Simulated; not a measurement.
# ScSn3Se: from a guess to a relaxed structure, part 2 of 3

Aim: relax a trial structure of ScSn3Se and see where it ends.

DFT PBE, scalar-relativistic, plane waves, PAW. The steps go on from the part before.

### Step 3. Rough relaxation on the coarse mesh

File input.yaml:

```yaml
crystal:
  lattice:
    - [3.67337154, 2.12082205, 3.02406438]
    - [-3.67337154, 2.12082205, 3.02406438]
    - [0.0, -4.24164409, 3.02406438]
  atoms:
    - { symbol: Sc, position: [0.5, 0.5, 0.5] }
    - { symbol: Sn, position: [0.5, 0.01860029, 0.98139971] }
    - { symbol: Sn, position: [0.01860029, 0.98139971, 0.5] }
    - { symbol: Sn, position: [0.98139971, 0.5, 0.01860029] }
    - { symbol: Se, position: [0.0, 0.0, 0.0] }
basis:
  ecutwfc: 420
kpoints:
  mp_grid: { grid: [3, 3, 3] }
hamiltonian:
  xc: pbe
scf:
  occupations: { method: gaussian, width: 0.1 }
  lower_state_search: "off"
output:
  forces: true
  stress: true
  eigenvalues: true
relax:
  adjacent_minimum: "off"
  f_tol: 0.04
  max_steps: 70
  cell: { stress_tol: 0.4 }
```

On the command line:

```console
> dft run input.yaml --threads 1 --pin off --max-ram 2560MiB --backend cpu --events-out ev --progress --plain --runs-dir out
```

The program printed:

```text
Warning: RAYON_NUM_THREADS=1 ignored (pool sized by the plan → 1); use --threads N
Engine: dft, x86_64-unknown-linux-gnu
Pseudopotentials: kind: paw
Pseudopotential: Sc, paw, valence charge 11, recommended cutoff 420 eV (normal), Sc.paw
Pseudopotential: Sn, paw, valence charge 14, recommended cutoff 420 eV (normal), Sn.paw
Pseudopotential: Se, paw, valence charge 16, recommended cutoff 420 eV (normal), Se.paw
Functional definition: PBE
  parameter kappa = 0.804
  parameter beta = 0.06672455060314922
  exchange = pbe_x(kappa = kappa, mu = beta*pi^2/3)
  correlation = pbe_c(beta = beta)
Crystal: 5 atoms, lattice volume = 141.355 Å³
Basis set: ecut = 420 eV, 2783 PW (Γ), exchange–correlation on 72×72×72 points (8 copies of the dense FFT grid, shifted against one another)
Bands: 42, of which v1, the nominal top of the filled ones, is band 35 counted from 1 (34 counted from 0)
Symmetry: 6 space group operations
Space group: R32 (ITA 155), of the structure as read, at distance tolerance 5.2e-5 Å
k-points: 6 of 27 (time reversal used)
Non-local potential: Sc, projectors of the file, l = 0: 3, l = 1: 2, l = 2: 3, l = 3: 1
Non-local potential: Sn, projectors of the file, l = 0: 2, l = 1: 2, l = 2: 2, l = 3: 2
Non-local potential: Se, projectors of the file, l = 0: 2, l = 1: 2, l = 2: 3, l = 3: 1
PAW form: soft (Blöchl's): semilocal exchange-correlation on the pseudo side does not see the compensation charge
PAW one-centre angular grid: Sc, 590 points (default); XC on 64 Gauss nodes
PAW one-centre angular grid: Sn, 590 points (default); XC on 64 Gauss nodes
PAW one-centre angular grid: Se, 590 points (default); XC on 64 Gauss nodes
Initial density: superposition of atomic densities (neutral atoms: chi_scale 0, normalization atom), corrected by the library's trained network
Initial wavefunctions: pseudopotential atomic-orbital guess
Functional: x = pbe(κ = 0.804, μ = 0.2195149727645171), c = pbe(β = 0.06672455060314922)
SCF iter   1: F=—  HF=-25675.581291 eV  |F-HF|=—  |Δ(HF+E_count)|=         —  Δρ=9.19e-3  dr2=3.95e-1  ethr=1.77e-3  ⟨swp⟩=6.5  Hψ=1042  notcnv=0
preconditioner: auto → Resta (q_TF=auto, 2.421 Å⁻¹)  ε∞=2.9  [insulator: Δε(μ)=0.122 eV  Ē_g=16.172 eV  σ=0.100 eV  W_gap=0.54  n_scr=32 (ndim 8)  ℏωp=22.3 eV  f_vac=0.000  D(μ)=4.20/eV (n_scr^D=26)  ε∞_Penn≈2.9]
SCF iter   2: F=—  HF=-25675.531264 eV  |F-HF|=—  |Δ(HF+E_count)|=   5.00e-2  Δρ=4.55e-3  dr2=9.33e-2  ethr=5.72e-4  ⟨swp⟩=2.0  Hψ=326  notcnv=0  defer=1
SCF iter   3: F=—  HF=-25675.518302 eV  |F-HF|=—  |Δ(HF+E_count)|=   1.30e-2  Δρ=1.08e-3  dr2=3.28e-3  ethr=1.35e-4  ⟨swp⟩=2.0  Hψ=302  notcnv=0  defer=1
SCF iter   4: F=—  HF=-25675.518099 eV  |F-HF|=—  |Δ(HF+E_count)|=   2.03e-4  Δρ=2.41e-4  dr2=9.59e-5  ethr=4.75e-6  ⟨swp⟩=2.3  Hψ=381  notcnv=0  defer=1
SCF iter   5: F=—  HF=-25675.517958 eV  |F-HF|=—  |Δ(HF+E_count)|=   1.41e-4  Δρ=1.70e-4  dr2=9.40e-5  ethr=1.39e-7  ⟨swp⟩=2.0  Hψ=450  notcnv=0  defer=6
SCF iter   6: F=—  HF=-25675.517946 eV  |F-HF|=—  |Δ(HF+E_count)|=   1.18e-5  Δρ=4.26e-5  dr2=4.23e-6  ethr=1.36e-7  ⟨swp⟩=2.2  Hψ=322  notcnv=0  defer=6
SCF iter   7: F=—  HF=-25675.517946 eV  |F-HF|=—  |Δ(HF+E_count)|=   1.04e-7  Δρ=1.69e-5  dr2=1.15e-6  ethr=6.14e-9  ⟨swp⟩=2.0  Hψ=432  notcnv=0  defer=6
SCF iter   8: F=-25675.517946 eV  HF=-25675.517946 eV  |F-HF|=3.77e-8  |Δ(HF+E_count)|=   1.49e-7  Δρ=3.35e-6  dr2=4.37e-8  ethr=1.45e-10  ⟨swp⟩=9.7  Hψ=1150  notcnv=0
SCF 1 converged in 8 iterations: F = -25675.517946 eV  dr2 = 4.37e-8
relax step   1: F+E_penalty+E_count = -25675.51794585 eV  Δ(F+E_penalty+E_count) = +0.000e0 eV  max|allowed force component| = 1.948e-1 eV/Å  Δτ_max = 0.0000 Å  P = +5.885 GPa  Ω = 141.355 Å³  (8 SCF iters, dr2 threshold 1.00e-7 eV, accepted)
Crystal: 5 atoms, lattice volume = 162.061 Å³
Basis set: ecut = 420 eV, 3137 PW (Γ), exchange–correlation on 72×72×72 points (8 copies of the dense FFT grid, shifted against one another)
Initial density: handed on by an earlier stage of this run
Initial wavefunctions: those handed on with the density
iter 1 solved again at ethr=3.30e-4 eV; its pass at ethr=3.10e-3 eV (dr2=2.27e-1 eV) is discarded
SCF iter   1: F=—  HF=-25675.898773 eV  |F-HF|=—  |Δ(HF+E_count)|=         —  Δρ=6.68e-3  dr2=2.28e-1  ethr=3.30e-4  ⟨swp⟩=1.0  Hψ=1490  notcnv=0
preconditioner: auto → Resta (q_TF=auto, 2.366 Å⁻¹)  ε∞=7.4  [insulator: Δε(μ)=0.209 eV  Ē_g=5.008 eV  σ=0.100 eV  W_gap=0.71  n_scr=32 (ndim 8)  ℏωp=12.7 eV  f_vac=0.000  D(μ)=6.21/eV (n_scr^D=56)  ε∞_Penn≈7.4]
SCF iter   2: F=—  HF=-25675.876933 eV  |F-HF|=—  |Δ(HF+E_count)|=   2.18e-2  Δρ=3.49e-3  dr2=6.67e-2  ethr=3.30e-4  ⟨swp⟩=1.2  Hψ=254  notcnv=0
SCF iter   3: F=—  HF=-25675.869243 eV  |F-HF|=—  |Δ(HF+E_count)|=   7.69e-3  Δρ=7.04e-4  dr2=1.16e-3  ethr=9.66e-5  ⟨swp⟩=1.8  Hψ=284  notcnv=0
SCF iter   4: F=—  HF=-25675.869283 eV  |F-HF|=—  |Δ(HF+E_count)|=   4.01e-5  Δρ=2.27e-4  dr2=1.68e-4  ethr=1.69e-6  ⟨swp⟩=2.0  Hψ=452  notcnv=0
SCF iter   5: F=—  HF=-25675.869214 eV  |F-HF|=—  |Δ(HF+E_count)|=   6.85e-5  Δρ=1.21e-4  dr2=4.94e-5  ethr=2.43e-7  ⟨swp⟩=2.0  Hψ=449  notcnv=0
SCF iter   6: F=—  HF=-25675.869207 eV  |F-HF|=—  |Δ(HF+E_count)|=   7.23e-6  Δρ=2.94e-5  dr2=2.45e-6  ethr=7.16e-8  ⟨swp⟩=2.0  Hψ=444  notcnv=0
SCF iter   7: F=-25675.869207 eV  HF=-25675.869208 eV  |F-HF|=2.88e-7  |Δ(HF+E_count)|=   4.69e-7  Δρ=8.96e-6  dr2=2.84e-7  ethr=7.25e-10  ⟨swp⟩=7.8  Hψ=1271  notcnv=0
SCF 2 converged in 7 iterations: F = -25675.869207 eV  dr2 = 2.84e-7
relax step   2: F+E_penalty+E_count = -25675.86920728 eV  Δ(F+E_penalty+E_count) = -3.513e-1 eV  max|allowed force component| = 2.782e-1 eV/Å  Δτ_max = 0.0776 Å  P = -0.582 GPa  Ω = 162.061 Å³  energy of the carried Pulay correction = -4.254e-3 eV  (7 SCF iters, dr2 threshold 5.00e-7 eV, accepted)
Crystal: 5 atoms, lattice volume = 162.956 Å³
Basis set: ecut = 420 eV, 3179 PW (Γ), exchange–correlation on 72×72×72 points (8 copies of the dense FFT grid, shifted against one another)
iter 1 solved again at ethr=4.76e-5 eV; its pass at ethr=3.10e-3 eV (dr2=3.28e-2 eV) is discarded
SCF iter   1: F=—  HF=-25675.986930 eV  |F-HF|=—  |Δ(HF+E_count)|=         —  Δρ=4.17e-3  dr2=3.14e-2  ethr=4.76e-5  ⟨swp⟩=1.8  Hψ=1130  notcnv=0
preconditioner: auto → Resta (q_TF=auto, 2.364 Å⁻¹)  ε∞=7.9  [insulator: Δε(μ)=0.196 eV  Ē_g=4.842 eV  σ=0.100 eV  W_gap=0.62  n_scr=32 (ndim 8)  ℏωp=12.7 eV  f_vac=0.000  D(μ)=6.37/eV (n_scr^D=56)  ε∞_Penn≈7.9]
SCF iter   2: F=—  HF=-25675.984484 eV  |F-HF|=—  |Δ(HF+E_count)|=   2.45e-3  Δρ=2.27e-3  dr2=1.04e-2  ethr=4.55e-5  ⟨swp⟩=1.0  Hψ=252  notcnv=0
SCF iter   3: F=—  HF=-25675.985016 eV  |F-HF|=—  |Δ(HF+E_count)|=   5.32e-4  Δρ=5.29e-4  dr2=7.20e-4  ethr=1.51e-5  ⟨swp⟩=2.0  Hψ=310  notcnv=0
SCF iter   4: F=—  HF=-25675.984389 eV  |F-HF|=—  |Δ(HF+E_count)|=   6.27e-4  Δρ=2.91e-4  dr2=1.90e-4  ethr=1.04e-6  ⟨swp⟩=2.0  Hψ=450  notcnv=0
SCF iter   5: F=—  HF=-25675.984524 eV  |F-HF|=—  |Δ(HF+E_count)|=   1.35e-4  Δρ=6.98e-5  dr2=1.51e-5  ethr=2.76e-7  ⟨swp⟩=2.0  Hψ=450  notcnv=0
SCF iter   6: F=—  HF=-25675.984521 eV  |F-HF|=—  |Δ(HF+E_count)|=   2.53e-6  Δρ=2.18e-5  dr2=1.70e-6  ethr=2.19e-8  ⟨swp⟩=2.0  Hψ=453  notcnv=0
SCF iter   7: F=-25675.984521 eV  HF=-25675.984521 eV  |F-HF|=4.25e-8  |Δ(HF+E_count)|=   9.62e-8  Δρ=7.28e-6  dr2=1.19e-7  ethr=7.25e-10  ⟨swp⟩=7.2  Hψ=1257  notcnv=0
SCF 3 converged in 7 iterations: F = -25675.984521 eV  dr2 = 1.19e-7
relax step   3: F+E_penalty+E_count = -25675.98452111 eV  Δ(F+E_penalty+E_count) = -1.153e-1 eV  max|allowed force component| = 2.059e-1 eV/Å  Δτ_max = 0.1521 Å  P = -0.661 GPa  Ω = 162.956 Å³  energy of the carried Pulay correction = -4.425e-3 eV  (7 SCF iters, dr2 threshold 5.00e-7 eV, accepted)
[... 13 lines left out ...]
relax step   4: F+E_penalty+E_count = -25676.09448824 eV  Δ(F+E_penalty+E_count) = -1.100e-1 eV  max|allowed force component| = 1.124e-1 eV/Å  Δτ_max = 0.1950 Å  P = -0.029 GPa  Ω = 161.571 Å³  energy of the carried Pulay correction = -4.160e-3 eV  (8 SCF iters, dr2 threshold 5.00e-7 eV, accepted)
[... 13 lines left out ...]
relax step   5: F+E_penalty+E_count = -25676.29909781 eV  Δ(F+E_penalty+E_count) = -2.046e-1 eV  max|allowed force component| = 2.415e-2 eV/Å  Δτ_max = 0.1957 Å  P = +0.426 GPa  Ω = 160.961 Å³  energy of the carried Pulay correction = -4.043e-3 eV  (8 SCF iters, dr2 threshold 5.00e-7 eV, accepted)
[... 11 lines left out ...]
relax step   6: F+E_penalty+E_count = -25676.34000577 eV  Δ(F+E_penalty+E_count) = -4.091e-2 eV  max|allowed force component| = 3.602e-1 eV/Å  Δτ_max = 0.0835 Å  P = +0.969 GPa  Ω = 160.741 Å³  energy of the carried Pulay correction = -4.000e-3 eV  (6 SCF iters, dr2 threshold 5.00e-7 eV, accepted)
[... 12 lines left out ...]
relax step   7: F+E_penalty+E_count = -25676.48074129 eV  Δ(F+E_penalty+E_count) = -1.407e-1 eV  max|allowed force component| = 4.784e-2 eV/Å  Δτ_max = 0.1911 Å  P = +0.138 GPa  Ω = 162.601 Å³  energy of the carried Pulay correction = -4.358e-3 eV  (7 SCF iters, dr2 threshold 5.00e-7 eV, accepted)
[... 11 lines left out ...]
relax step   8: F+E_penalty+E_count = -25676.48159777 eV  Δ(F+E_penalty+E_count) = -8.565e-4 eV  max|allowed force component| = 1.538e-2 eV/Å  Δτ_max = 0.0151 Å  P = -0.145 GPa  Ω = 163.337 Å³  energy of the carried Pulay correction = -4.498e-3 eV  (6 SCF iters, dr2 threshold 4.14e-7 eV, accepted)
Basis set: ecut = 420 eV, 3177 PW (Γ), exchange–correlation on 80×80×80 points (8 copies of the dense FFT grid, shifted against one another)
Initial wavefunctions: pseudopotential atomic-orbital guess (no wavefunctions were taken with the density)
iter 1 solved again at ethr=2.00e-7 eV; its pass at ethr=3.10e-3 eV (dr2=1.38e-4 eV) is discarded
SCF iter   1: F=—  HF=-25676.484824 eV  |F-HF|=—  |Δ(HF+E_count)|=         —  Δρ=6.29e-4  dr2=1.94e-5  ethr=2.00e-7  ⟨swp⟩=3.7  Hψ=1618  notcnv=0
preconditioner: auto → LDOS  [insulator: Δε(μ)=0.292 eV  Ē_g=5.016 eV  σ=0.100 eV  W_gap=0.64  n_scr=32 (ndim 8)  ℏωp=12.7 eV  f_vac=0.020  D(μ)=3.04/eV (n_scr^D=18)  ε∞_Penn≈7.4  β→1.0]
SCF iter   2: F=—  HF=-25676.489442 eV  |F-HF|=—  |Δ(HF+E_count)|=   4.62e-3  Δρ=3.53e-5  dr2=3.27e-6  ethr=2.81e-8  ⟨swp⟩=2.0  Hψ=453  notcnv=0
SCF iter   3: F=—  HF=-25676.489441 eV  |F-HF|=—  |Δ(HF+E_count)|=   1.41e-6  Δρ=2.08e-5  dr2=8.87e-7  ethr=4.74e-9  ⟨swp⟩=2.0  Hψ=452  notcnv=0
SCF iter   4: F=—  HF=-25676.489443 eV  |F-HF|=—  |Δ(HF+E_count)|=   1.86e-6  Δρ=5.94e-6  dr2=6.65e-8  ethr=1.28e-9  ⟨swp⟩=2.0  Hψ=452  notcnv=0
SCF iter   5: F=—  HF=-25676.489443 eV  |F-HF|=—  |Δ(HF+E_count)|=   1.11e-7  Δρ=1.93e-6  dr2=1.21e-8  ethr=9.64e-11  ⟨swp⟩=2.0  Hψ=312  notcnv=0
SCF iter   6: F=-25676.489443 eV  HF=-25676.489443 eV  |F-HF|=3.89e-10  |Δ(HF+E_count)|=   3.54e-9  Δρ=8.10e-7  dr2=1.74e-9  ethr=4.64e-12  ⟨swp⟩=6.0  Hψ=902  notcnv=0
SCF 9 converged in 6 iterations: F = -25676.489443 eV  dr2 = 1.74e-9
relax step   9: F+E_penalty+E_count = -25676.48944304 eV  Δ(F+E_penalty+E_count) = -7.845e-3 eV  max|allowed force component| = 1.521e-2 eV/Å  Δτ_max = 0.0000 Å  P = -0.088 GPa  Ω = 163.337 Å³  stress off target by 3.89e-1 GPa  SCF on the basis re-selected at this cell (its energy is not comparable with the rows above)  (6 SCF iters)
basis re-selected at this cell: Δ(F+E_penalty+E_count) = -7.845e-3 eV, ΔP = +0.057 GPa vs the last step (what re-selecting the basis moved, of the pressure what is left beyond the Pulay correction that the steps carried, after the strain that the cell walked since its last selection, with what the two solves' SCF thresholds leave and, on support functions, any second-order correction that the steps lacked; it is no measure of the basis error at this ecutwfc). The dense FFT grid was sized anew with the basis: this SCF ran on 40×40×40 points, the steps before it on 36×36×36, so part of this shift can come from that change (see relax.cell in the input reference). This SCF's stress stands 3.89e-1 GPa from its target on what of the cell is left free (relax.cell.stress_tol is 4.00e-1 GPa) and its largest allowed force component is 1.52e-2 eV/Å (relax.f_tol is 4.00e-2 eV/Å): within both
SCF converged after 6 iterations
Free energy (F): -25676.489443 eV
Harris-Foulkes:  -25676.489443 eV  (|F-HF|=3.89e-10)
Internal energy: -25676.474211 eV  (E = F + TS)
E sigma→0 (E₀):  -25676.481827 eV
Entropy (-TS):   -0.015232 eV (-3.046 meV/atom)
Fermi energy:    7.468931 eV
--- Per-component energies (eV) ---
  E_band       = -977.808432
  E_kinetic    = 933.122459
  E_local      = -7353.373828  (includes V_loc(G=0)·N_el)
  E_nonlocal   = -609.334686
  E_hartree    = 3760.811709
  E_xc         = -1354.495563
  E_vxc        = -512.614373  (∫ρ·V_xc dr)
  E_paw        = -15272.053801  (= ΣΔE_a)
  E_vpaw       = -957.231888  (= ΣTr[D̂ρ^β])
  E_aug_tail   = -0.000564  (compensation charges beyond the density's cutoff)
  E_ewald      = -5781.149938
  E_smearing   = -0.015232  (= −TS)
  E_closure    = -0.000000  (closes the sum)
  Σ components = -25676.489443   (vs F -25676.489443, Δ=0.00e0)
--- Forces (eV/Å), atoms counted from 1 ---
  atom   1  Sc     0.00000000    -0.00000000     0.00000000
  atom   2  Sn    -0.00760690     0.01317555    -0.00000000
  atom   3  Sn     0.01521381     0.00000000     0.00000000
  atom   4  Sn    -0.00760690    -0.01317555     0.00000000
  atom   5  Se     0.00000000    -0.00000000     0.00000000
  max |Σ_I F_I| component: 6.59e-17 eV/Å
--- Stress (GPa, compression-positive) ---
        0.062087       0.000000      -0.000000
        0.000000       0.062087      -0.000000
       -0.000000      -0.000000      -0.388603
  P = ⅓ Tr σ = -0.0881 GPa (-0.881 kbar)
--- Band table (eV; the first three rows and the last of 6) ---
  k-point 0: bands = ["-43.5055", "-40.6260", "-40.6252", "-40.6252", "-40.6174", "-40.6174", "-22.1435", "-22.0555", "-22.0555", "-13.9610", "-13.8580", "-13.8521", "-13.8521", "-13.7673", "-13.7673", "-13.7508", "-13.7213", "-13.7213", "-13.7145", "-13.7145", "-13.6746", "-13.6521", "-13.6317", "-13.6317", "-6.3074", "-0.0162", "0.9991", "0.9991", "3.0893", "3.5091", "3.5091", "6.4936", "6.4936", "7.7663", "8.1151", "8.1151", "8.3436", "8.3436", "8.4529", "9.1355", "9.3027", "9.9364"]
  k-point 1: bands = ["-43.5055", "-40.6260", "-40.6252", "-40.6252", "-40.6174", "-40.6174", "-22.1436", "-22.0556", "-22.0555", "-13.9339", "-13.8920", "-13.8587", "-13.8202", "-13.7986", "-13.7487", "-13.7417", "-13.7265", "-13.7252", "-13.7194", "-13.7081", "-13.6889", "-13.6422", "-13.6365", "-13.6244", "-6.2475", "-0.7136", "0.4280", "2.2030", "2.7747", "3.3022", "5.2315", "5.8726", "6.6353", "6.9052", "7.1812", "8.0791", "8.2189", "8.3160", "8.6170", "9.1620", "9.9116", "10.0957"]
  k-point 2: bands = ["-43.5055", "-40.6260", "-40.6252", "-40.6252", "-40.6174", "-40.6174", "-22.1437", "-22.0557", "-22.0555", "-13.9301", "-13.8912", "-13.8437", "-13.8311", "-13.7966", "-13.7514", "-13.7434", "-13.7279", "-13.7245", "-13.7201", "-13.7065", "-13.6894", "-13.6431", "-13.6374", "-13.6237", "-6.1929", "-0.9254", "0.0484", "1.9782", "2.8596", "4.5279", "5.2618", "5.7044", "6.3243", "7.1673", "7.4937", "7.8089", "8.0071", "8.4807", "8.8322", "8.8599", "9.4783", "10.2918"]
  k-point 5: bands = ["-43.5055", "-40.6260", "-40.6252", "-40.6252", "-40.6174", "-40.6174", "-22.1437", "-22.0557", "-22.0557", "-13.9315", "-13.8892", "-13.8425", "-13.8200", "-13.8014", "-13.7532", "-13.7445", "-13.7280", "-13.7251", "-13.7196", "-13.7058", "-13.6881", "-13.6457", "-13.6375", "-13.6235", "-6.1500", "-0.8406", "-0.3227", "1.2881", "3.9256", "4.5159", "5.1691", "5.9831", "6.4373", "6.6572", "7.2014", "8.2745", "8.3421", "8.4574", "8.4979", "8.7634", "10.0846", "10.4872"]
--- Relaxed structure (8 steps of the walk, 8 accepted, 1 SCFs on fresh bases) ---
  F+E_penalty+E_count = -25676.48944304 eV   max|allowed force component| = 1.521e-2 eV/Å   (the final SCF, on the basis selected at the relaxed cell)
  cell:  # Å, volume = 163.3372 Å³
    - [4.13075742964778, 2.3848939154871673, 2.76334461715987]
    - [-4.13075742964778, 2.3848939154871673, 2.76334461715987]
    - [-7.749105136821076e-34, -4.76978782640541, 2.763344621103063]
  atoms:
    - { symbol: Sc, position: [0.5, 0.5, 0.49999999999999994] }
    - { symbol: Sn, position: [0.4999999999999999, 0.08633634429444204, 0.9136636557055579] }
    - { symbol: Sn, position: [0.08633634429444204, 0.913663655705558, 0.49999999999999994] }
    - { symbol: Sn, position: [0.913663655705558, 0.5, 0.08633634429444204] }
    - { symbol: Se, position: [1.9162363883254415e-18, -1.8617064794917275e-18, -5.452990802253925e-20] }
```

Run time: 47 s. Hardware: 1 thread of AMD EPYC 7R43 (Zen 3), shared host; peak memory 0.45 GiB.

Step by step:

| step | E - E(step 1) (eV/cell) | largest force component (eV/Å) | pressure (GPa) | volume (Å³) |
| --- | --- | --- | --- | --- |
| 1 | 0.0000 | 0.1948 | 5.88 | 141.36 |
| 2 | -0.3513 | 0.2782 | -0.58 | 162.06 |
| 3 | -0.4666 | 0.2059 | -0.66 | 162.96 |
| 4 | -0.5765 | 0.1124 | -0.03 | 161.57 |
| 5 | -0.7812 | 0.0241 | 0.43 | 160.96 |
| 6 | -0.8221 | 0.3602 | 0.97 | 160.74 |
| 7 | -0.9628 | 0.0478 | 0.14 | 162.60 |
| 8 | -0.9637 | 0.0154 | -0.15 | 163.34 |
| 9 | -0.9715 | 0.0152 | -0.09 | 163.34 |

Step 1 is the start. Step 9 repeats the geometry before it on a plane-wave basis chosen anew for that cell, so its energy need not be comparable with the rows above.

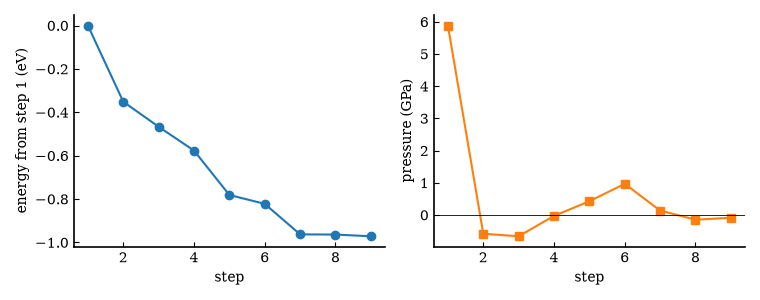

Energy and pressure along the relaxation.

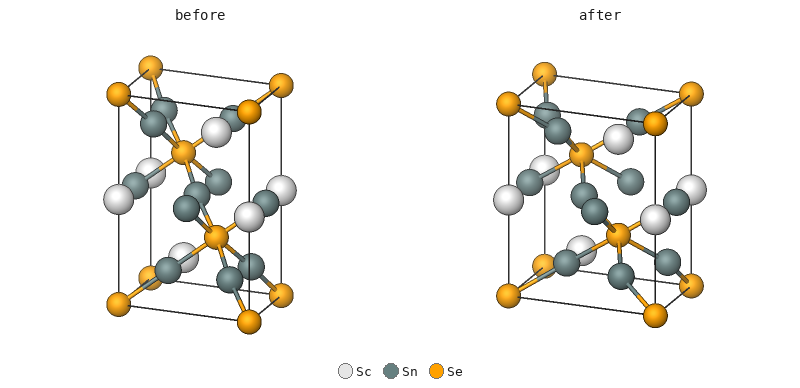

Before and after, at one scale.

Lengths and angles in the start's conventional setting:

|  | before | after | change |
| --- | --- | --- | --- |
| a (Å) | 7.347 | 8.262 | +12.5 % |
| b (Å) | 7.347 | 8.262 | +12.5 % |
| c (Å) | 9.072 | 8.290 | -8.6 % |
| volume (Å³/atom) | 28.27 | 32.67 | +15.6 % |
| shortest distance (Å) | 2.608 | 2.847 | +9.2 % |
| space group (0.01 Å) | R32 | R32 | same |

Forces and stress were held to the start's 6 operations: a distortion of lower symmetry was not tested.

### Step 4. Spin check on a coarse mesh

File input.yaml:

```yaml
crystal:
  lattice:
    - [4.1307574296, 2.384893914, 2.7633446185]
    - [-4.1307574296, 2.384893914, 2.7633446185]
    - [0.0, -4.7697878279, 2.7633446185]
  atoms:
    - { symbol: Sc, position: [0.5, 0.5, 0.5], spin: 1.0 }
    - { symbol: Sn, position: [0.5, 0.0863363443, 0.9136636557] }
    - { symbol: Sn, position: [0.0863363443, 0.9136636557, 0.5] }
    - { symbol: Sn, position: [0.9136636557, 0.5, 0.0863363443] }
    - { symbol: Se, position: [0.0, 0.0, 0.0] }
basis:
  ecutwfc: 420
kpoints:
  mp_grid: { grid: [3, 3, 3] }
hamiltonian:
  xc: pbe
scf:
  occupations: { method: gaussian, width: 0.1 }
  lower_state_search: "off"
output:
  forces: true
  stress: true
  eigenvalues: true
  populations: true
magnetization:
  spin_polarized: true
```

On the command line:

```console
> dft run input.yaml --threads 1 --pin off --max-ram 2560MiB --backend cpu --events-out ev --progress --plain --runs-dir out
```

The program printed, cut to the lines that bear on the results:

```text
[...]
SCF converged after 19 iterations
Magnetization: 0.0000 μB (34.5000 up, 34.5000 down)
Absolute magnetization: 0.0000 μB (∫|ρ↑−ρ↓|, with the PAW one-centre terms)
Spin contamination: 0.0000 ħ² per cell (⟨S²⟩ above its minimum at these occupations)
[...]
        0.000000       0.062095      -0.000000
        0.000000      -0.000000      -0.388614
  P = ⅓ Tr σ = -0.0881 GPa (-0.881 kbar)
--- Band table (eV; the first three rows and the last of 12) ---
[...]
--- Löwdin populations: 5 sites ---
  site symbol       q [e]    m [muB]
     0     Sc     10.1588     0.0000
     1     Sn     14.1605    -0.0000
     2     Sn     14.1605    -0.0000
     3     Sn     14.1605    -0.0000
     4     Se     16.1239     0.0000
  spilling = 0.003419 (of n_electrons = 69.000000)
```

It took 25 s on 1 thread of AMD EPYC 7R43 (Zen 3), shared host; peak memory 0.48 GiB.

By site:

```
atom  Löwdin electrons
 Sc1             10.16
 Sn2             14.16
 Sn3             14.16
 Sn4             14.16
 Se5             16.12
```

The Löwdin counts miss 0.24 of the 69 electrons, which the atomic orbitals do not span, so they are no charges.

The same cell is solved with trial moments on Sc. The largest site moment that stays is 0.00 μB and the cell's total 0.00 μB. The workflow keeps spin only above 0.25 μB on a site, so the next run goes without spin.

[end of part 2 of 3]
